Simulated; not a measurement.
# Si on the In site in In₂O₃: how the atoms around it move

Si on the In site in In₂O₃, a crystal with space group R3̄c: charge state −1, in a supercell of 80 atoms. The atoms were relaxed with r²SCAN.

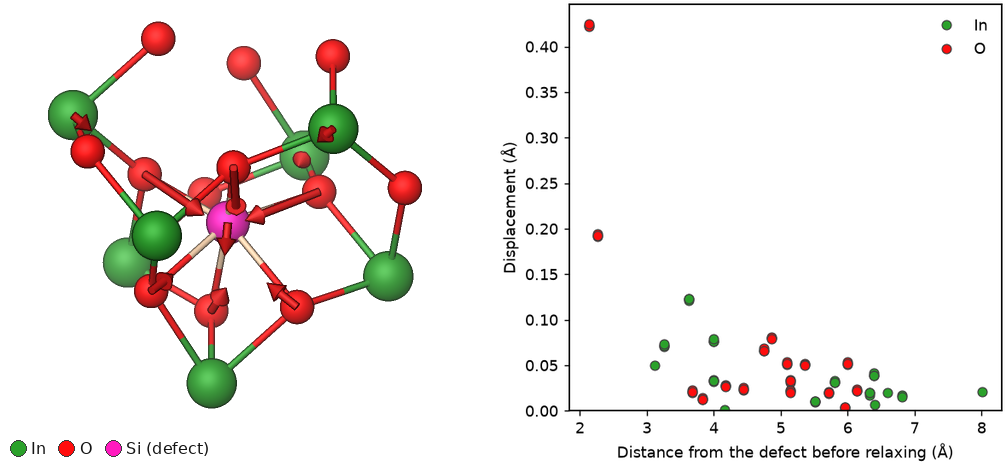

Left: the surroundings of the defect before relaxing, with arrows 4 times as long as the displacements. Right: how far each other atom moves.

The nearest neighbours of the Si atom are six O. Their distance from it shrinks from 2.19 to 1.87 Å on average. Si itself leaves the site's centre by 0.17 Å. The largest displacement of another atom is 0.42 Å; beyond 5.5 Å, half the shortest distance between a defect and its periodic image, no atom moves by more than 0.06 Å.

Run time: 5.9 min on 4 threads of Arm Neoverse V1, shared host (relaxation of atoms, r2SCAN, In31SiO48, 80 atoms, charge -1, k-mesh 1×1×1, cutoff 500 eV).
